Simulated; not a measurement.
# V_I in NaI: formation energy and charge states

An I vacancy (V_I) in NaI (Fm3̄m), in a supercell of 54 atoms, by PBEsol. Zero on the horizontal axis is the valence edge.

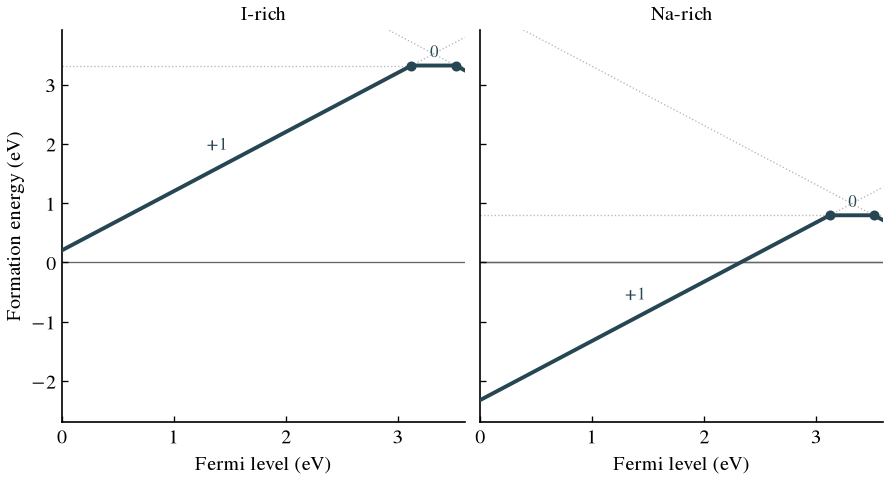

From the valence edge to the conduction edge the lowest charge state goes +1 → 0 → −1. The transition levels are ε(+1/0) = 3.12 eV and ε(0/−1) = 3.51 eV, counted from the valence edge. ε(0/−1) lies so close to a band edge that a cell of 54 atoms can't tell it from a shallow level. Going from I-rich to Na-rich conditions lowers all formation energies by 2.53 eV and leaves the transition levels where they are. Dotted lines continue the other charge states. Under Na-rich conditions the energy falls below zero for some positions of the Fermi level, where the crystal would take up the defect by itself. Compounds other than the host aren't considered in these limits. Charge states from +1 to −1 were run. The corrections for finite cell size reach 0.45 eV. The gap of 3.59 eV is that of PBEsol, which is as a rule too small; with a hybrid functional levels can move by an eV or more too.

Values given without a source come from calculations.

Wall times in the study that this comes from, which may hold more runs than are used here, all on 4 threads of Arm Neoverse V1, shared host:

| run | level | formula | atoms | charge | k-mesh | cutoff | runs | wall time |
| --- | --- | --- | --- | --- | --- | --- | --- | --- |
| relaxation of atoms | PBEsol | Na27I26 | 53 | -1 | 1×1×1 | 420 eV | 1 | 3.1 min |
| relaxation of atoms | PBEsol, spin-polarised | Na27I26 | 53 | 0 | 1×1×1 | 420 eV | 1 | 4.3 min |
| relaxation of atoms | PBEsol | Na27I26 | 53 | +1 | 1×1×1 | 420 eV | 1 | 2.8 min |
| SCF and bands | PBEsol | NaI | 2 | 0 | 3×3×3 | 420 eV | 1 | 1.4 s |
| SCF, from a saved state | PBEsol | Na27I26 | 53 | -1 | 2×2×2 | 420 eV | 1 | 4.8 min |
| SCF, from a saved state | PBEsol, spin-polarised | Na27I26 | 53 | 0 | 2×2×2 | 420 eV | 2 | 9.1 to 9.3 min each |
| SCF and fields at the nuclei, from a saved state | PBEsol, spin-polarised | Na27I26 | 53 | 0 | 2×2×2 | 420 eV | 1 | 12 min |
| SCF, from a saved state | PBEsol | Na27I26 | 53 | +1 | 2×2×2 | 420 eV | 1 | 4.5 min |
| SCF and bands | PBEsol | NaI | 2 | 0 | 6×6×6 | 420 eV | 1 | 1.7 s |
| place-levels (post-processing) | PBEsol | Na27I26 | 53 | 0 | – | – | 1 | 0.34 s |

Each time is that of one step. Some steps read the files of earlier runs, which need not all be listed here.
